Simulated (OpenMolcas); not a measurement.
# Multiconfigurational calculation for Mn²⁺

Mn²⁺, among 6 point charges of −1 e at 1.7 Å, trigonal prism (D3h), axial distortion 1.12, whose field is part of the energies. Computed at this level: state-averaged SS-CASPT2, IPEA shift 0.25, imaginary shift 0.1 hartree, closed shells 3s 3p correlated, active space 5 electrons in the shell 3d, basis ANO-RCC-VTZP, DKH2 scalar Hamiltonian, spin-orbit coupling by RASSI with atomic mean-field integrals (OpenMolcas).

**Log (extracts)**
```
--- CASPT2 ---
Orbital specifications:
      -----------------------

      Symmetry species                           1
                                                 a
      Frozen orbitals                            5
      Inactive orbitals                          4
      Active orbitals                            5
      Secondary orbitals                        45
      Deleted orbitals                           0
      Number of basis functions                 59
Type of calculation                        SS-CASPT2
      Fock operator                              state-specific
      IPEA shift                                 0.25
      Real shift                                 0.00
      Imaginary shift                            0.10
      The input orbitals will be transformed to quasi-canonical
Reference energy:       -1160.3588945918
      E2 (Non-variational):      -0.4262872065
      Shift correction:          -0.0010298650
      E2 (Variational):          -0.4273170715
      Total energy:           -1160.7862116632
      Residual norm:              0.0000004770
      Reference weight:           0.92781
      Contributions to the CASPT2 correlation energy
      Active & Virtual Only:         -0.0842844439
      One Inactive Excited:          -0.2175564761
      Two Inactive Excited:          -0.1244462865
::    CASPT2 Root  1     Total energy:  -1160.78621166
--- CASPT2 ---
Orbital specifications:
      -----------------------

      Symmetry species                           1
                                                 a
      Frozen orbitals                            5
      Inactive orbitals                          4
      Active orbitals                            5
      Secondary orbitals                        45
      Deleted orbitals                           0
      Number of basis functions                 59
Type of calculation                        SS-CASPT2
      Fock operator                              state-specific
      IPEA shift                                 0.25
      Real shift                                 0.00
      Imaginary shift                            0.10
      The input orbitals will be transformed to quasi-canonical
Reference energy:       -1160.2245688349
      E2 (Non-variational):      -0.4475941597
      Shift correction:          -0.0011170284
      E2 (Variational):          -0.4487111882
      Total energy:           -1160.6732800231
      Residual norm:              0.0000005534
      Reference weight:           0.92579
      Contributions to the CASPT2 correlation energy
      Active & Virtual Only:         -0.0995641740
      One Inactive Excited:          -0.2201344339
      Two Inactive Excited:          -0.1278955518
Reference energy:       -1160.2245688335
      E2 (Non-variational):      -0.4476131423
      Shift correction:          -0.0011383580
      E2 (Variational):          -0.4487515002
      Total energy:           -1160.6733203337
      Residual norm:              0.0000005186
      Reference weight:           0.92565
      Contributions to the CASPT2 correlation energy
      Active & Virtual Only:         -0.0995844502
      One Inactive Excited:          -0.2201331845
      Two Inactive Excited:          -0.1278955076
::    CASPT2 Root  1     Total energy:  -1160.67328002
::    CASPT2 Root  2     Total energy:  -1160.67332033
::    CASPT2 Root  3     Total energy:  -1160.66831245
::    CASPT2 Root  4     Total energy:  -1160.66915966
::    CASPT2 Root  5     Total energy:  -1160.66973927
::    CASPT2 Root  6     Total energy:  -1160.66574802
::    CASPT2 Root  7     Total energy:  -1160.66997896
::    CASPT2 Root  8     Total energy:  -1160.66666009
::    CASPT2 Root  9     Total energy:  -1160.66653741
::    CASPT2 Root 10     Total energy:  -1160.65494231
::    CASPT2 Root 11     Total energy:  -1160.64213703
::    CASPT2 Root 12     Total energy:  -1160.64213803
::    CASPT2 Root 13     Total energy:  -1160.64093371
::    CASPT2 Root 14     Total energy:  -1160.64162113
::    CASPT2 Root 15     Total energy:  -1160.64146802
::    CASPT2 Root 16     Total energy:  -1160.63633344
::    CASPT2 Root 17     Total energy:  -1160.63634631
::    CASPT2 Root 18     Total energy:  -1160.59239096
::    CASPT2 Root 19     Total energy:  -1160.59234151
::    CASPT2 Root 20     Total energy:  -1160.58236752
::    CASPT2 Root 21     Total energy:  -1160.58237552
::    CASPT2 Root 22     Total energy:  -1160.58338306
::    CASPT2 Root 23     Total energy:  -1160.57757250
::    CASPT2 Root 24     Total energy:  -1160.57752889
--- CASPT2 ---
Orbital specifications:
      -----------------------

      Symmetry species                           1
                                                 a
      Frozen orbitals                            5
      Inactive orbitals                          4
      Active orbitals                            5
      Secondary orbitals                        45
      Deleted orbitals                           0
      Number of basis functions                 59
Type of calculation                        SS-CASPT2
      Fock operator                              state-specific
      IPEA shift                                 0.25
      Real shift                                 0.00
      Imaginary shift                            0.10
      The input orbitals will be transformed to quasi-canonical
Reference energy:       -1160.1634710307
      E2 (Non-variational):      -0.4565541320
      Shift correction:          -0.0001155450
      E2 (Variational):          -0.4566696770
      Total energy:           -1160.6201407077
      Residual norm:              0.0000002076
      Reference weight:           0.91518
      Contributions to the CASPT2 correlation energy
      Active & Virtual Only:         -0.1045720072
      One Inactive Excited:          -0.2284809042
      Two Inactive Excited:          -0.1235012205
Reference energy:       -1160.1634710303
      E2 (Non-variational):      -0.4566043030
      Shift correction:          -0.0001340742
      E2 (Variational):          -0.4567383772
      Total energy:           -1160.6202094075
      Residual norm:              0.0000002131
      Reference weight:           0.91515
      Contributions to the CASPT2 correlation energy
      Active & Virtual Only:         -0.1046077466
      One Inactive Excited:          -0.2284957175
      Two Inactive Excited:          -0.1235008389
::    CASPT2 Root  1     Total energy:  -1160.62014071
::    CASPT2 Root  2     Total energy:  -1160.62020941
::    CASPT2 Root  3     Total energy:  -1160.62056534
::    CASPT2 Root  4     Total energy:  -1160.62229767
::    CASPT2 Root  5     Total energy:  -1160.62229485
::    CASPT2 Root  6     Total energy:  -1160.62096939
::    CASPT2 Root  7     Total energy:  -1160.61760453
::    CASPT2 Root  8     Total energy:  -1160.61774552
::    CASPT2 Root  9     Total energy:  -1160.61297364
::    CASPT2 Root 10     Total energy:  -1160.61388911
::    CASPT2 Root 11     Total energy:  -1160.61332238
::    CASPT2 Root 12     Total energy:  -1160.61537102
::    CASPT2 Root 13     Total energy:  -1160.61441443
::    CASPT2 Root 14     Total energy:  -1160.60999363
::    CASPT2 Root 15     Total energy:  -1160.60999960
::    CASPT2 Root 16     Total energy:  -1160.60442609
::    CASPT2 Root 17     Total energy:  -1160.60439840
::    CASPT2 Root 18     Total energy:  -1160.59877132
::    CASPT2 Root 19     Total energy:  -1160.59643547
::    CASPT2 Root 20     Total energy:  -1160.59670580
::    CASPT2 Root 21     Total energy:  -1160.59493120
::    CASPT2 Root 22     Total energy:  -1160.59027702
::    CASPT2 Root 23     Total energy:  -1160.58991985
::    CASPT2 Root 24     Total energy:  -1160.58827916
::    CASPT2 Root 25     Total energy:  -1160.58828586
::    CASPT2 Root 26     Total energy:  -1160.57738839
::    CASPT2 Root 27     Total energy:  -1160.57535062
::    CASPT2 Root 28     Total energy:  -1160.57603127
::    CASPT2 Root 29     Total energy:  -1160.57261997
::    CASPT2 Root 30     Total energy:  -1160.57316123
```

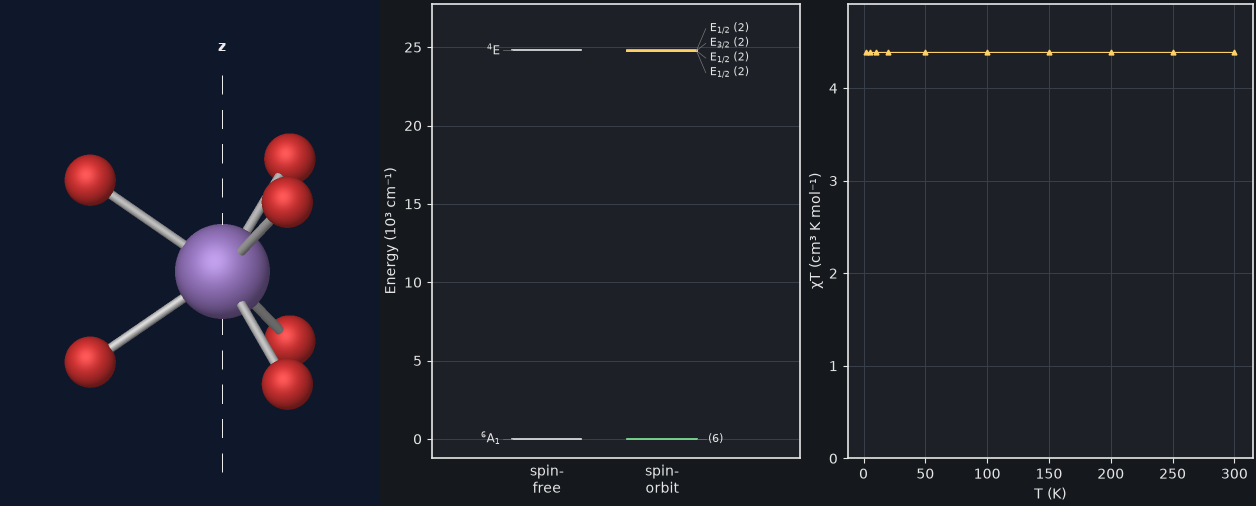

*Mn²⁺ (3d⁵) among 6 point charges of −1 e at 1.7 Å, arranged as: trigonal prism (D3h), axial distortion 1.12, with its levels and susceptibility. Labels give the representation in O, Td, D4 or D3 as the site allows (double group for half-integer spin) where it could be assigned and, in brackets, the degeneracy; spin-free states, where drawn, share the zero of the spin-orbit levels. Powder susceptibility by Van Vleck's formula.*

The ground level is 6-fold degenerate, 100 % from states of spin multiplicity 6. The next level lies at 24,700 cm⁻¹ (E₁/₂). The lowest spin-free state is ⁶A₁, from the free-ion S term. χT is 4.39 cm³ K mol⁻¹ at 2 K and 4.39 at 300 K, an effective moment of 5.92 μB.

**Input**
```
&GATEWAY
Coord
1

Mn 0.0 0.0 0.0
Basis=ANO-RCC-VTZP
Group=NoSym
NoMove
AngMom=0.0 0.0 0.0
AMFI
XField
6 Angstrom 0
1.392422 0.000000 0.975274 -1.000000
-0.696211 1.205873 0.975274 -1.000000
-0.696211 -1.205873 0.975274 -1.000000
1.392422 0.000000 -0.975274 -1.000000
-0.696211 1.205873 -0.975274 -1.000000
-0.696211 -1.205873 -0.975274 -1.000000
&SEWARD
&RASSCF
FileOrb=start.orb
Symmetry=1
Spin=6
nActEl=5 0 0
Inactive=9
Ras2=5
CIRoot=1 1 1
SDav=1
CIMx=300
Iter=120 100
PrWF=0.3
OrbListing=Nothing
MaxOrb=0
>>> COPY $Project.JobIph JOB001
&RASSCF
FileOrb=start.orb
Symmetry=1
Spin=4
nActEl=5 0 0
Inactive=9
Ras2=5
CIRoot=24 24 1
SDav=24
CIMx=300
Iter=120 100
PrWF=0.3
OrbListing=Nothing
MaxOrb=0
>>> COPY $Project.JobIph JOB002
&RASSCF
FileOrb=start.orb
Symmetry=1
Spin=2
nActEl=5 0 0
Inactive=9
Ras2=5
CIRoot=75 75 1
SDav=75
CIMx=300
Iter=120 100
PrWF=0.3
OrbListing=Nothing
MaxOrb=0
>>> COPY $Project.JobIph JOB003
&RASSI
NrOfJobIphs=3 1 24 75
1
1 2 3 4 5 6 7 8 9 10 11 12 13 14 15 16 17 18 19 20 21 22 23 24
1 2 3 4 5 6 7 8 9 10 11 12 13 14 15 16 17 18 19 20 21 22 23 24 25 26 27
28 29 30 31 32 33 34 35 36 37 38 39 40 41 42 43 44 45 46 47 48 49 50 51
52 53 54 55 56 57 58 59 60 61 62 63 64 65 66 67 68 69 70 71 72 73 74 75
IphNames
JOB001
JOB002
JOB003
EJob
SpinOrbit
DIPRint=1.0
SOCoupling=1000.0
Subsets=2
Property=9
'ANGMOM' 1 'ANGMOM' 2 'ANGMOM' 3 'MLTPL  1' 1 'MLTPL  1' 2 'MLTPL  1' 3
'AMFI' 1 'AMFI' 2 'AMFI' 3
SOProperty=3
'ANGMOM' 1 'ANGMOM' 2 'ANGMOM' 3
>>> COPY JOB001 $Project.JobIph
&CASPT2
Multistate=1 1
Frozen=5
IPEA=0.25
Imaginary=0.1
MaxIter=60
WThr=0.0 0.3 0.05
PrWF=0.5
NoMix
>>> COPY JOB002 $Project.JobIph
&CASPT2
Multistate=24 1 2 3 4 5 6 7 8 9 10 11 12 13 14 15 16 17 18 19 20 21 22
23 24
NoMult
Frozen=5
IPEA=0.25
Imaginary=0.1
MaxIter=60
WThr=0.0 0.3 0.05
PrWF=0.5
NoMix
>>> COPY JOB003 $Project.JobIph
&CASPT2
Multistate=75 1 2 3 4 5 6 7 8 9 10 11 12 13 14 15 16 17 18 19 20 21 22
23 24 25 26 27 28 29 30 31 32 33 34 35 36 37 38 39 40 41 42 43 44 45 46
47 48 49 50 51 52 53 54 55 56 57 58 59 60 61 62 63 64 65 66 67 68 69 70
71 72 73 74 75
NoMult
Frozen=5
IPEA=0.25
Imaginary=0.1
MaxIter=60
WThr=0.0 0.3 0.05
PrWF=0.5
NoMix
```

The file start.orb holds starting orbitals from an earlier step. A driver script formed the levels outside the program, from RASSI's spin-orbit matrix and the CASPT2 energies (for multi-state variants, the effective Hamiltonian), averaged over the components of each term or state. The log and the time are those of the CASPT2 step.

Launched with:
```bash
OMP_NUM_THREADS=1 MOLCAS_MEM=1689 MOLCAS_PROJECT=a pymolcas a.inp > a.log  # once for each step of the input, in one work folder
```

**Summary**

- outcome: converged; degenerate states are split by up to 201 cm⁻¹
- energy of the lowest spin-free term: −1160.78621 hartree
- energy of the lowest spin-orbit level: −1160.78629 hartree
- CASPT2 correlation energy: −0.4273 hartree
- largest spread among components of a term: 200.9 cm⁻¹
- lowest reference weight: 0.902
- hardware: 1 thread of AMD EPYC (Zen 3), 10 GiB of memory available, shared host
- wall time: 31 s

**Remarks**

The components of ²E, which symmetry makes degenerate, are split by 201 cm⁻¹ in CASPT2, and those of 4 more by over 50 cm⁻¹. This is an artefact; the levels of such states rest on averages and are uncertain by about as much. To bear in mind: point charges lack covalency, field too small at true ligand charges; small active space favours high spin, ground spin may be wrong.
